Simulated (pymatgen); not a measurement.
# KZnF₃: X-ray powder diffraction

KZnF₃, cubic, space group Pm3̄m (No. 221), with a = 4.050 Å. The X-ray powder pattern was calculated from the crystal structure from 10° to 90° for X-rays of 1.39222 Å (kinematic theory, neutral, spherical atoms, B factors of 0.8 to 1.0 Å²). Lines under 1 % of the strongest are left out.

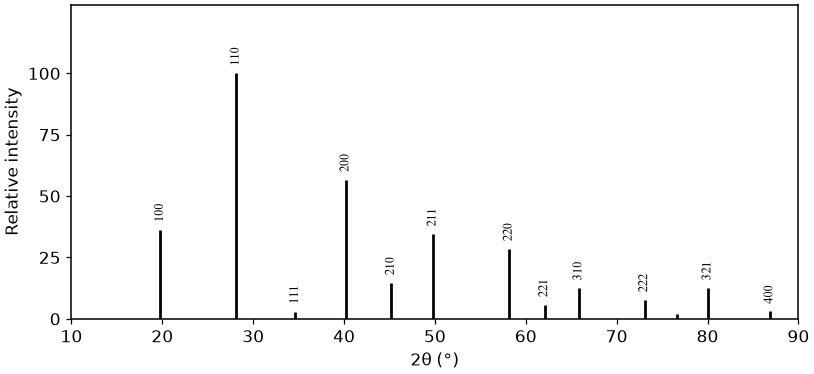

The strongest line is (110) at 2θ = 28.14°, which by Bragg's law belongs to a spacing of 2.864 Å. The next strongest, (200) at 40.21°, reaches 57 % of it. Five lines reach a fifth of the strongest: (100), (110), (200), (211) and (220). In a cubic cell a = d√(h² + k² + l²); (210) at 45.20° has d = 1.8112 Å and so gives a = 1.8112 × √5 = 4.050 Å.

Cost of the run (pymatgen, X-ray powder pattern, KZnF3): 1.6 s of wall time on 1 thread of Arm Neoverse V1, shared host.
